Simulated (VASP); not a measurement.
# Atoms in HfO₂

HfO₂ in the cubic space group Fm3̄m; a = 5.020 Å. Cell and atoms were relaxed with PBEsol in VASP.

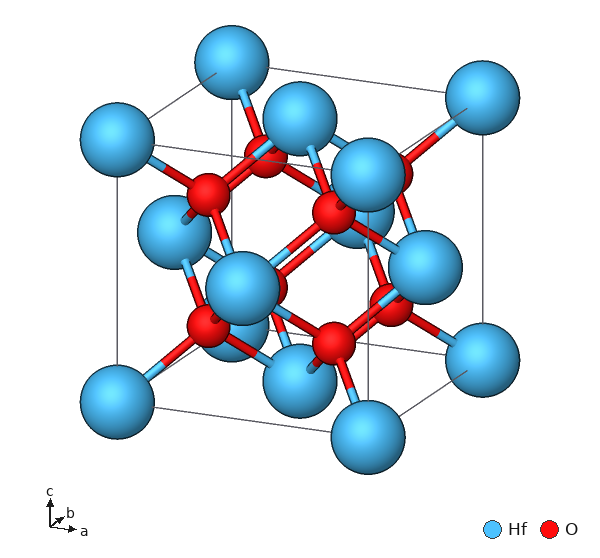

An atom on a face belongs half to this cell, one on an edge a quarter and one at a corner an eighth, since the neighbouring cells share it. That gives:

| element | place | drawn | share of each | atoms |
| --- | --- | --- | --- | --- |
| Hf | at a corner | 8 | 1/8 | 1 |
| Hf | on a face | 6 | 1/2 | 3 |
| O | inside | 8 | 1 | 8 |

So the cell holds 4 Hf and 8 O, which is four formula units of HfO₂.

Its volume is 126.53 Å³ and the atoms in it weigh 841.95 u, so the density is 841.95 × 1.6605 / 126.53 = 11.05 g/cm³.

Pure HfO₂ takes this form only at high temperature.

Measured cost: 60 s on 4 MPI ranks of AMD EPYC 7R43 (Zen 3), shared host (VASP, cell relaxation, PBEsol, HfO2, 3 atoms, k-mesh 10×10×10, cutoff 520 eV).
